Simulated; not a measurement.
# The substitutional impurity Ge_Li in LiF (Fm-3m) at charge 0

Aim: the structure, spin and electronic states of Ge_Li in LiF (Fm-3m) with charge 0. The model is a cell of 54 host atoms with 1 Li taken out and 1 Ge put in.

Method: plane-wave PAW DFT, PBEsol; relaxation and single points of a defect supercell.

### 1. The starting structure

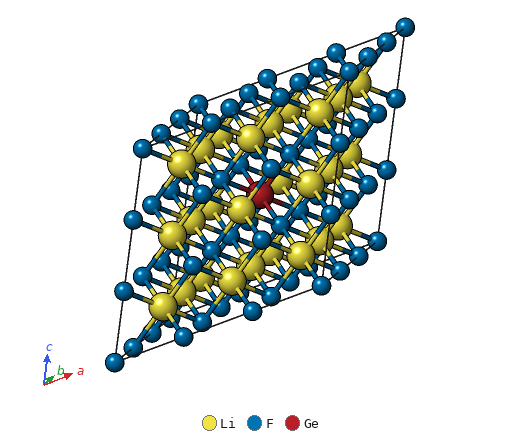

Start, viewed slightly off an axis; lithium yellow, fluorine blue, germanium red. Bonds to atoms that aren't drawn are left out. Some periodic images of atoms are drawn too.

The cell holds 54 atoms: 26 Li, 27 F and 1 Ge. Its edges and angles: a = 8.499 Å, b = 8.499 Å, c = 8.499 Å, α = 60.0°, β = 60.0°, γ = 60.0°. It derives from LiF (space group Fm-3m). Nearest the centre at fractional (0.667, 0.667, 0.333): Ge51 at 0.00 Å, F28 at 2.00 Å, F34 at 2.00 Å, F32 at 2.00 Å, F44 at 2.00 Å, F46 at 2.00 Å, F50 at 2.00 Å, Li13 at 2.83 Å.

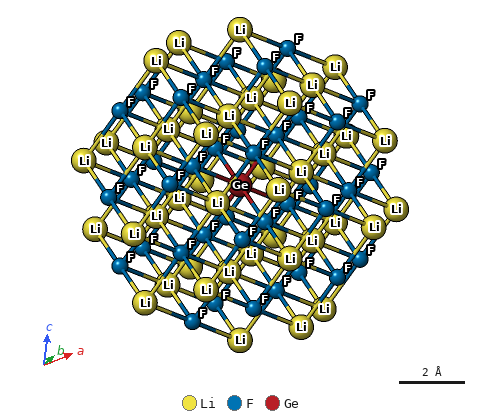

The atoms within 5 Å of the centre.

Known beforehand: the electronic dielectric constant, 2.09, and the static one, 9.46, from a response run on this crystal (DFPT, PBEsol) at that run's own cell.

The cell's shortest repeat is 8.5 Å.

The run is spin-polarised, with the moment locked to 1 μB.

### 2. Relaxing the atoms, PBEsol

Random displacements of about 0.05 Å break the site symmetry at the start, so that the relaxation can reach a distorted minimum if there is one. Forces are taken at one point at (¼, ¼, ¼). The electron count is odd, so at least one spin is unpaired; this run locks the moment at 1 μB.

File q0_M1.relax/input.yaml:

```yaml
crystal:
  lattice:
    - [0.0, 6.00988155, 6.00988155]
    - [6.00988155, 0.0, 6.00988155]
    - [6.00988155, 6.00988155, 0.0]
  atoms:
    - { symbol: Li, position: [0.0, 0.0, 0.0] }
    - { symbol: F, position: [0.16666667, 0.16666667, 0.16666667] }
    - { symbol: Li, position: [0.0, 0.0, 0.33333333] }
    - { symbol: F, position: [0.16666667, 0.16666667, 0.5] }
    - { symbol: Li, position: [0.0, 0.0, 0.66666667] }
    - { symbol: F, position: [0.16666667, 0.16666667, 0.83333333] }
    - { symbol: Li, position: [0.0, 0.33333333, 0.0] }
    - { symbol: F, position: [0.16666667, 0.5, 0.16666667] }
    - { symbol: Li, position: [0.0, 0.33333333, 0.33333333] }
    - { symbol: F, position: [0.16666667, 0.5, 0.5] }
    - { symbol: Li, position: [0.0, 0.33333333, 0.66666667] }
    - { symbol: F, position: [0.16666667, 0.5, 0.83333333] }
    - { symbol: Li, position: [0.0, 0.66666667, 0.0] }
    - { symbol: F, position: [0.16666667, 0.83333333, 0.16666667] }
    - { symbol: Li, position: [0.0, 0.66666667, 0.33333333] }
    - { symbol: F, position: [0.16666667, 0.83333333, 0.5] }
    - { symbol: Li, position: [0.0, 0.66666667, 0.66666667] }
    - { symbol: F, position: [0.16666667, 0.83333333, 0.83333333] }
    - { symbol: Li, position: [0.33333333, 0.0, 0.0] }
    - { symbol: F, position: [0.5, 0.16666667, 0.16666667] }
    - { symbol: Li, position: [0.33333333, 0.0, 0.33333333] }
    - { symbol: F, position: [0.5, 0.16666667, 0.5] }
    - { symbol: Li, position: [0.33333333, 0.0, 0.66666667] }
    - { symbol: F, position: [0.5, 0.16666667, 0.83333333] }
    - { symbol: Li, position: [0.33333333, 0.33333333, 0.0] }
    - { symbol: F, position: [0.5, 0.5, 0.16666667] }
    - { symbol: Li, position: [0.33333333, 0.33333333, 0.33333333] }
    - { symbol: F, position: [0.5, 0.5, 0.5] }
    - { symbol: Li, position: [0.33333333, 0.33333333, 0.66666667] }
    - { symbol: F, position: [0.5, 0.5, 0.83333333] }
    - { symbol: Li, position: [0.33333333, 0.66666667, 0.0] }
    - { symbol: F, position: [0.5, 0.83333333, 0.16666667] }
    - { symbol: Li, position: [0.33333333, 0.66666667, 0.33333333] }
    - { symbol: F, position: [0.5, 0.83333333, 0.5] }
    - { symbol: Li, position: [0.33333333, 0.66666667, 0.66666667] }
    - { symbol: F, position: [0.5, 0.83333333, 0.83333333] }
    - { symbol: Li, position: [0.66666667, 0.0, 0.0] }
    - { symbol: F, position: [0.83333333, 0.16666667, 0.16666667] }
    - { symbol: Li, position: [0.66666667, 0.0, 0.33333333] }
    - { symbol: F, position: [0.83333333, 0.16666667, 0.5] }
    - { symbol: Li, position: [0.66666667, 0.0, 0.66666667] }
    - { symbol: F, position: [0.83333333, 0.16666667, 0.83333333] }
    - { symbol: Li, position: [0.66666667, 0.33333333, 0.0] }
    - { symbol: F, position: [0.83333333, 0.5, 0.16666667] }
    - { symbol: Li, position: [0.66666667, 0.33333333, 0.33333333] }
    - { symbol: F, position: [0.83333333, 0.5, 0.5] }
    - { symbol: Li, position: [0.66666667, 0.33333333, 0.66666667] }
    - { symbol: F, position: [0.83333333, 0.5, 0.83333333] }
    - { symbol: Li, position: [0.66666667, 0.66666667, 0.0] }
    - { symbol: F, position: [0.83333333, 0.83333333, 0.16666667] }
    - { symbol: Ge, position: [0.66666667, 0.66666667, 0.33333333] }
    - { symbol: F, position: [0.83333333, 0.83333333, 0.5] }
    - { symbol: Li, position: [0.66666667, 0.66666667, 0.66666667] }
    - { symbol: F, position: [0.83333333, 0.83333333, 0.83333333] }
  host:
    repeats: [3, 3, 3]
    atoms:
      - { symbol: Li, position: [0.0, 0.0, 0.0] }
      - { symbol: F, position: [0.5, 0.5, 0.5] }
basis:
  ecutwfc: 420
  xc_grid: 2
hamiltonian:
  xc: pbesol
  pseudopotentials: { kind: paw, paw: { folder: soft_1 }, xc_functional: pbe }
kpoints:
  mp_grid: { grid: [1, 1, 1], shift: [0.25, 0.25, 0.25] }
magnetization:
  spin_polarized: true
  initial_magnetization: 1
  spin_locking: { lock_magnetization: hard }
scf:
  occupations: { method: fixed }
  max_iter: 60
output:
  forces: true
  charged_corrections:
    epsilon: 2.09
    static_epsilon: 9.46
    defect_position: [0.666667, 0.666667, 0.333333]
relax:
  f_tol: 0.02
  max_steps: 80
  random_displacement: { amplitude: 0.05, seed: 9433 }
checkpoint:
  write: "../q0_M1.relax.run"
  compress: false
  write_wavefunctions: true
  write_every: 100000
```

Launch:

```sh
$ dft run input.yaml --threads 4 --pin off --max-ram 7536MiB --backend cpu --events-out ev --progress --plain --runs-dir out
```

Numbers of over 12 decimals in the logs are rounded to 6 here.

Log:

```text
[... repeated set-up lines and file paths are left out, and long positions are rounded to six places ...]
Engine: dft, aarch64-unknown-linux-gnu
Pseudopotentials: kind: paw
Pseudopotential: Li, paw, valence charge 3, recommended cutoff 420 eV (normal), soft_1/Li.paw
Pseudopotential: F, paw, valence charge 7, recommended cutoff 420 eV (normal), soft_1/F.paw
Pseudopotential: Ge, paw, valence charge 14, recommended cutoff 420 eV (normal), soft_1/Ge.paw
Functional definition: PBEsol
  exchange = pbesol_x
  correlation = pbesol_c
Crystal: 54 atoms, lattice volume = 434.138 Å³
Basis set: ecut = 420 eV, 8441 PW (Γ), exchange–correlation on 120×120×120 points (8 copies of the dense FFT grid, shifted against one another)
Bands: 195, of which v1, the nominal top of the filled ones, is band 141 counted from 1 (140 counted from 0)
Symmetry: 1 space group operations
k-points: 1
Non-local potential: Li, projectors of the file, l = 0: 3, l = 1: 2, l = 2: 1
Non-local potential: F, projectors of the file, l = 0: 2, l = 1: 2, l = 2: 1
Non-local potential: Ge, projectors of the file, l = 0: 2, l = 1: 2, l = 2: 3, l = 3: 1
PAW form: soft (Blöchl's): semilocal exchange-correlation on the pseudo side does not see the compensation charge
PAW frozen core: F, regenerated for the run's functional, and the local potential with it (the file was generated under x = pbe(κ = 0.804, μ = 0.219515), c = pbe(β = 0.066725))
PAW frozen core: Ge, regenerated for the run's functional, and the local potential with it (the file was generated under x = pbe(κ = 0.804, μ = 0.219515), c = pbe(β = 0.066725))
PAW one-centre angular grid: Li, 110 points (default); XC on 64 Gauss nodes
PAW one-centre angular grid: F, 110 points (default); XC on 64 Gauss nodes
PAW one-centre angular grid: Ge, 590 points (default); XC on 64 Gauss nodes
Initial density: superposition of atomic densities (chi_scale 0.1, normalization cell, long waves kept (reshape's long-wave potential 0.54 eV rms))
Starting moments: Σ|m| = 1 μB on 54 of 54 sites
Initial wavefunctions: pseudopotential atomic-orbital guess
Functional: x = pbesol(κ = 0.804, μ = 0.123457), c = pbesol(β = 0.046)
SCF iter   1: F=—  HF=-31221.267938 eV  |F-HF|=—  |Δ(HF+E_count)|=         —  Δρ=4.35e-2 (↑4.31e-2 ↓4.35e-2)  dr2=2.83e1  dr2_m=1.76e-1  M=1.000 μB ∫|m|=1.023 μB  β_m=0.30  ethr=3.10e-3  ⟨swp⟩=4.0  Hψ=1257  notcnv=0  defer=104
preconditioner: auto → Resta (q_TF=auto, 2.537 Å⁻¹)  ε∞=3.4  [insulator: Δε(μ)=0.173 eV  Ē_g=14.798 eV  n_scr=112 (ndim 8)  ℏωp=22.9 eV  f_vac=0.000  ε∞_Penn≈3.4]
spin=Collinear: Resta preconditioning applied to the charge; magnetization (m = ρ↑ − ρ↓) channel mixes plain (no charge-response kernel on spin).
SCF iter   2: F=—  HF=-31217.126901 eV  |F-HF|=—  |Δ(HF+E_count)|=    4.14e0  Δρ=2.70e-2 (↑2.64e-2 ↓2.70e-2)  dr2=1.05e1  dr2_m=7.15e-2  M=1.000 μB ∫|m|=1.017 μB  β_m=0.49  ethr=3.10e-3  ⟨swp⟩=3.0  Hψ=646  notcnv=0  defer=103
SCF iter   3: F=—  HF=-31215.990317 eV  |F-HF|=—  |Δ(HF+E_count)|=    1.14e0  Δρ=8.93e-3 (↑8.52e-3 ↓8.93e-3)  dr2=9.94e-1  dr2_m=9.43e-3  M=1.000 μB ∫|m|=1.020 μB  β_m=0.57  ethr=3.10e-3  ⟨swp⟩=2.5  Hψ=643  notcnv=0  defer=102
SCF iter   4: F=—  HF=-31215.987395 eV  |F-HF|=—  |Δ(HF+E_count)|=   2.92e-3  Δρ=3.22e-3 (↑3.22e-3 ↓2.23e-3)  dr2=8.97e-2  dr2_m=8.23e-3  M=1.000 μB ∫|m|=1.033 μB  β_m=0.74  ethr=3.54e-4  ⟨swp⟩=2.0  Hψ=638  notcnv=0  defer=104
SCF iter   5: F=—  HF=-31216.023228 eV  |F-HF|=—  |Δ(HF+E_count)|=   3.58e-2  Δρ=1.78e-3 (↑1.78e-3 ↓1.60e-3)  dr2=2.90e-2  dr2_m=3.33e-4  M=1.000 μB ∫|m|=1.043 μB  β_m=0.68  ethr=3.19e-5  ⟨swp⟩=3.0  Hψ=530  notcnv=0  defer=105
SCF iter   6: F=—  HF=-31216.019663 eV  |F-HF|=—  |Δ(HF+E_count)|=   3.56e-3  Δρ=4.56e-4 (↑4.56e-4 ↓3.47e-4)  dr2=1.86e-3  dr2_m=1.22e-4  M=1.000 μB ∫|m|=1.047 μB  β_m=0.70  ethr=1.03e-5  ⟨swp⟩=3.0  Hψ=529  notcnv=0  defer=105
SCF iter   7: F=—  HF=-31216.020398 eV  |F-HF|=—  |Δ(HF+E_count)|=   7.35e-4  Δρ=1.92e-4 (↑1.92e-4 ↓1.35e-4)  dr2=3.71e-4  dr2_m=1.88e-5  M=1.000 μB ∫|m|=1.047 μB  β_m=0.78  ethr=6.60e-7  ⟨swp⟩=2.0  Hψ=621  notcnv=0  defer=102
SCF iter   8: F=—  HF=-31216.020494 eV  |F-HF|=—  |Δ(HF+E_count)|=   9.66e-5  Δρ=9.18e-5 (↑9.18e-5 ↓7.05e-5)  dr2=6.98e-5  dr2_m=2.39e-6  M=1.000 μB ∫|m|=1.047 μB  β_m=0.72  ethr=1.32e-7  ⟨swp⟩=2.0  Hψ=523  notcnv=0  defer=105
SCF iter   9: F=—  HF=-31216.020490 eV  |F-HF|=—  |Δ(HF+E_count)|=   4.68e-6  Δρ=2.07e-5 (↑2.07e-5 ↓1.61e-5)  dr2=4.88e-6  dr2_m=1.91e-7  M=1.000 μB ∫|m|=1.047 μB  β_m=0.83  ethr=3.56e-9  ⟨swp⟩=2.0  Hψ=1092  notcnv=0
SCF iter  10: F=—  HF=-31216.020492 eV  |F-HF|=—  |Δ(HF+E_count)|=   1.89e-6  Δρ=1.55e-5 (↑1.55e-5 ↓1.30e-5)  dr2=2.58e-6  dr2_m=6.35e-8  M=1.000 μB ∫|m|=1.047 μB  β_m=0.70  ethr=1.74e-9  ⟨swp⟩=3.0  Hψ=906  notcnv=0
SCF iter  11: F=-31216.020491 eV  HF=-31216.020491 eV  |F-HF|=6.81e-9  |Δ(HF+E_count)|=   6.22e-7  Δρ=2.46e-6 (↑2.46e-6 ↓2.09e-6)  dr2=7.54e-8  dr2_m=3.25e-9  M=1.000 μB ∫|m|=1.047 μB  ethr=9.20e-10  ⟨swp⟩=3.0  Hψ=855  notcnv=0
SCF 1 converged in 11 iterations: F = -31216.020491 eV  dr2 = 7.54e-8
  greatest PAW one-centre occupation: 1.000 electrons in one spin orbital (limit 2), on the Li atom at site 48 (counted from 0), in its partial waves of l = 0
relax step   1: F+E_penalty+E_count = -31216.02049102 eV  Δ(F+E_penalty+E_count) = +0.000e0 eV  max|allowed force component| = 4.126e0 eV/Å  Δτ_max = 0.0000 Å  (11 SCF iters, dr2 threshold 1.00e-5 eV, accepted)
[... the SCF cycles and remarks between the steps are left out from here to the last step ...]
relax step   2: F+E_penalty+E_count = -31218.40102940 eV  Δ(F+E_penalty+E_count) = -2.381e0 eV  max|allowed force component| = 2.667e0 eV/Å  Δτ_max = 0.1523 Å  (6 SCF iters, dr2 threshold 1.00e-4 eV, accepted)
relax step   3: F+E_penalty+E_count = -31219.41401084 eV  Δ(F+E_penalty+E_count) = -1.013e0 eV  max|allowed force component| = 3.740e-1 eV/Å  Δτ_max = 0.1949 Å  (5 SCF iters, dr2 threshold 1.00e-4 eV, accepted)
relax step   4: F+E_penalty+E_count = -31219.50845045 eV  Δ(F+E_penalty+E_count) = -9.444e-2 eV  max|allowed force component| = 2.091e-1 eV/Å  Δτ_max = 0.0437 Å  (6 SCF iters, dr2 threshold 8.74e-6 eV, accepted)
relax step   5: F+E_penalty+E_count = -31219.47530463 eV  Δ(F+E_penalty+E_count) = +3.315e-2 eV  max|allowed force component| = 4.362e-1 eV/Å  Δτ_max = 0.2000 Å  (8 SCF iters, dr2 threshold 2.73e-6 eV, rejected (line search))
relax step   6: F+E_penalty+E_count = -31219.57913021 eV  Δ(F+E_penalty+E_count) = -7.068e-2 eV  max|allowed force component| = 9.757e-2 eV/Å  Δτ_max = 0.0821 Å  (8 SCF iters, accepted)
relax step   7: F+E_penalty+E_count = -31219.58776734 eV  Δ(F+E_penalty+E_count) = -8.637e-3 eV  max|allowed force component| = 1.671e-1 eV/Å  Δτ_max = 0.1000 Å  (8 SCF iters, dr2 threshold 2.07e-6 eV, accepted)
relax step   8: F+E_penalty+E_count = -31219.59936786 eV  Δ(F+E_penalty+E_count) = -1.160e-2 eV  max|allowed force component| = 5.475e-2 eV/Å  Δτ_max = 0.0327 Å  (5 SCF iters, dr2 threshold 6.08e-6 eV, accepted)
relax step   9: F+E_penalty+E_count = -31219.59478568 eV  Δ(F+E_penalty+E_count) = +4.582e-3 eV  max|allowed force component| = 1.514e-1 eV/Å  Δτ_max = 0.1427 Å  (9 SCF iters, rejected (line search))
relax step  10: F+E_penalty+E_count = -31219.60746490 eV  Δ(F+E_penalty+E_count) = -8.097e-3 eV  max|allowed force component| = 5.849e-2 eV/Å  Δτ_max = 0.0696 Å  (9 SCF iters, accepted)
relax step  11: F+E_penalty+E_count = -31219.60512032 eV  Δ(F+E_penalty+E_count) = +2.345e-3 eV  max|allowed force component| = 1.566e-1 eV/Å  Δτ_max = 0.0759 Å  (9 SCF iters, rejected (line search))
relax step  12: F+E_penalty+E_count = -31219.61069175 eV  Δ(F+E_penalty+E_count) = -3.227e-3 eV  max|allowed force component| = 2.255e-2 eV/Å  Δτ_max = 0.0380 Å  (9 SCF iters, accepted)
SCF iter   1: F=—  HF=-31219.618256 eV  |F-HF|=—  |Δ(HF+E_count)|=         —  Δρ=1.70e-3 (↑1.70e-3 ↓1.54e-3)  dr2=2.59e-2  dr2_m=6.91e-4  M=1.000 μB ∫|m|=1.036 μB  β_m=0.30  ethr=2.68e-5  ⟨swp⟩=5.0  Hψ=821  notcnv=0  defer=105
SCF iter   2: F=—  HF=-31219.613220 eV  |F-HF|=—  |Δ(HF+E_count)|=   5.04e-3  Δρ=1.11e-3 (↑1.11e-3 ↓1.01e-3)  dr2=9.71e-3  dr2_m=3.41e-4  M=1.000 μB ∫|m|=1.036 μB  β_m=0.53  ethr=9.22e-6  ⟨swp⟩=2.0  Hψ=639  notcnv=0  defer=105
SCF iter   3: F=—  HF=-31219.610938 eV  |F-HF|=—  |Δ(HF+E_count)|=   2.28e-3  Δρ=1.76e-4 (↑1.76e-4 ↓1.35e-4)  dr2=2.09e-4  dr2_m=1.84e-5  M=1.000 μB ∫|m|=1.036 μB  β_m=0.65  ethr=3.46e-6  ⟨swp⟩=3.0  Hψ=530  notcnv=0  defer=105
SCF iter   4: F=—  HF=-31219.611117 eV  |F-HF|=—  |Δ(HF+E_count)|=   1.79e-4  Δρ=8.30e-5 (↑8.30e-5 ↓6.83e-5)  dr2=6.14e-5  dr2_m=2.68e-6  M=1.000 μB ∫|m|=1.036 μB  β_m=0.77  ethr=7.44e-8  ⟨swp⟩=2.0  Hψ=526  notcnv=0  defer=98
SCF iter   5: F=—  HF=-31219.611709 eV  |F-HF|=—  |Δ(HF+E_count)|=   5.92e-4  Δρ=1.78e-5 (↑1.78e-5 ↓1.72e-5)  dr2=3.26e-6  dr2_m=3.64e-8  M=1.000 μB ∫|m|=1.036 μB  β_m=0.81  ethr=2.18e-8  ⟨swp⟩=2.0  Hψ=526  notcnv=0  defer=97
SCF iter   6: F=—  HF=-31219.611709 eV  |F-HF|=—  |Δ(HF+E_count)|=   3.51e-7  Δρ=8.84e-6 (↑8.66e-6 ↓8.84e-6)  dr2=8.13e-7  dr2_m=2.84e-9  M=1.000 μB ∫|m|=1.036 μB  β_m=0.72  ethr=1.16e-9  ⟨swp⟩=2.0  Hψ=522  notcnv=0  defer=97
iter 7 did not close the SCF: its close was put off for a magnetic moment that had not settled (scf_convergence_deferred on its scf_iter line)
SCF iter   7: F=-31219.611709 eV  HF=-31219.611709 eV  |F-HF|=8.57e-9  |Δ(HF+E_count)|=   1.40e-7  Δρ=2.79e-6 (↑2.79e-6 ↓2.66e-6)  dr2=8.82e-8  dr2_m=1.91e-9  M=1.000 μB ∫|m|=1.036 μB  β_m=0.78  ethr=3.56e-11  ⟨swp⟩=2.0  Hψ=1197  notcnv=0
SCF iter   8: F=-31219.611709 eV  HF=-31219.611709 eV  |F-HF|=1.60e-10  |Δ(HF+E_count)|=   2.11e-8  Δρ=7.56e-7 (↑7.56e-7 ↓7.00e-7)  dr2=6.34e-9  dr2_m=2.17e-10  M=1.000 μB ∫|m|=1.036 μB  ethr=3.14e-11  ⟨swp⟩=1.5  Hψ=921  notcnv=0
SCF 13 converged in 8 iterations: F = -31219.611709 eV  dr2 = 6.34e-9
relax step  13: F+E_penalty+E_count = -31219.61170898 eV  Δ(F+E_penalty+E_count) = -1.017e-3 eV  max|allowed force component| = 1.392e-2 eV/Å  Δτ_max = 0.0254 Å  (8 SCF iters, accepted)
NSCF: frozen V_eff on 1 k-points
the band table was solved once a step of the walk had ended and its energy, with any forces and stress, was formed, with the checks that follow a solve (1787 applications of the Hamiltonian). They found nothing against the state; [...]
SCF converged after 8 iterations
Stability checked in part: among states of this total moment the steps that led to this state did not find it unstable. No probe was made; neither looks for a lower state of another moment (fixed_total_moment; see scf.lower_state_search)
Magnetization: 1.0000 μB (141.0000 up, 140.0000 down)
Absolute magnetization: 1.0426 μB (∫|ρ↑−ρ↓|, with the PAW one-centre terms)
Spin contamination: 0.0017 ħ² per cell (⟨S²⟩ above its minimum at these occupations)
Per-site moments (μB) at R_I (Å): [(0.00182037, 0.714430), (-3.605482003473625e-5, 0.802891), (0.000131079, 0.823787), [... 51 left out ...]
Free energy (F): -31219.611709 eV
Harris-Foulkes:  -31219.611709 eV  (|F-HF|=1.60e-10)
Internal energy: -31219.611709 eV  (E = F + TS)
E sigma→0 (E₀):  -31219.611709 eV
Fermi energy:    7.891636 (↑ 7.891636, ↓ 3.901371) eV
--- Per-component energies (eV) ---
  E_band       = -3124.488302
  E_kinetic    = 5912.616315
  E_local      = -19331.366073  (includes V_loc(G=0)·N_el)
  E_nonlocal   = 2075.191489
  E_hartree    = 6973.121860
  E_xc         = -2384.465235
  E_vxc        = -3053.498337  (∫ρ·V_xc dr)
  E_paw        = -7906.582944  (= ΣΔE_a)
  E_vpaw       = -2673.701150  (= ΣTr[D̂ρ^β])
  E_aug_tail   = 0.026277  (compensation charges beyond the density's cutoff)
  E_ewald      = -16560.217287
  E_core_change = 2.063890  (= ΣΔE_core)
  E_smearing   = -0.000000  (= −TS)
  E_closure    = 0.000000  (closes the sum)
  Σ components = -31219.611709   (vs F -31219.611709, Δ=0.00e0)
--- Forces (eV/Å), atoms counted from 1 ---
  atom   1  Li     0.00227497     0.00266286     0.00060330
  atom   2  F     -0.00034993    -0.00025915     0.00320181
  [... 25 atoms left out ...]
  atom  28  F      0.00330804     0.00443326    -0.00261737
  [... 3 atoms left out ...]
  atom  32  F      0.00309977     0.00732020    -0.00311848
  [... 1 atom left out ...]
  atom  34  F      0.00323019    -0.00441404    -0.00615007
  atom  35  Li     0.00324429    -0.00104847    -0.00169828
  [... 8 atoms left out ...]
  atom  44  F      0.00376236     0.00326689    -0.00542654
  [... 1 atom left out ...]
  atom  46  F     -0.00029308     0.00343740    -0.00295087
  atom  47  Li     0.00102987     0.00145620     0.00243092
  [... 2 atoms left out ...]
  atom  50  F     -0.00148221    -0.00083995     0.01392461
  atom  51  Ge    -0.00489138    -0.00091549     0.00950483
  [... 1 atom left out ...]
  atom  53  Li    -0.00680816    -0.00388257    -0.00005611
  [... 1 atom left out ...]
  max |Σ_I F_I| component: 2.89e-5 eV/Å
--- Band table (eV) ---
  k-point 0 ↑: bands = ["-38.8399", "-38.8208", "-38.8075", "-38.7872", [... 187 left out ...] "18.7033", "18.9150", "18.9768", "19.0824"]
  k-point 0 ↓: bands = ["-38.8393", "-38.8201", "-38.8074", "-38.7871", [... 187 left out ...] "18.8073", "19.0008", "19.0515", "19.1739"]
--- Relaxed structure (13 steps of the walk, 10 accepted, 0 SCFs on fresh bases) ---
  F+E_penalty+E_count = -31219.61170898 eV   max|allowed force component| = 1.392e-2 eV/Å
  atoms:
    - { symbol: Li, position: [0.013769, 0.013534, -0.013601] }
    - { symbol: F, position: [0.166910, 0.166607, 0.168085] }
    [... 25 atoms left out ...]
    - { symbol: F, position: [0.464056, 0.462764, 0.549582] }
    [... 3 atoms left out ...]
    - { symbol: F, position: [0.494091, 0.856950, 0.145429] }
    [... 1 atom left out ...]
    - { symbol: F, position: [0.477256, 0.839804, 0.521408] }
    - { symbol: Li, position: [0.325042, 0.658248, 0.676893] }
    [... 8 atoms left out ...]
    - { symbol: F, position: [0.856768, 0.493561, 0.145902] }
    [... 1 atom left out ...]
    - { symbol: F, position: [0.839795, 0.476405, 0.521530] }
    - { symbol: Li, position: [0.658753, 0.324210, 0.677092] }
    [... 2 atoms left out ...]
    - { symbol: F, position: [0.869787, 0.869864, 0.117853] }
    - { symbol: Ge, position: [0.666653, 0.666679, 0.333860] }
    [... 1 atom left out ...]
    - { symbol: Li, position: [0.665652, 0.665493, 0.676242] }
    [... 1 atom left out ...]
```

Wall time 82 s (4 threads of Arm Neoverse V2, shared host); peak memory 1.3 GiB.

[end of part 1 of 2]

[Logs are printed without paths, hosts, clocks, repeated set-up lines and the standing remarks that a program may print on its own settings, such as how far it seeks lower states.]

[Hosts, paths, dates, database ids (printed as entryN), source tags and the programs' standing remarks are cut or masked in the printed files.]

[A defect's name tells the site on which it was built; relaxed atoms can leave that site.]

[For some hosts the program warned that the k-mesh of the response run may be too coarse for force constants and the static dielectric constant; such warnings are not shown here.]
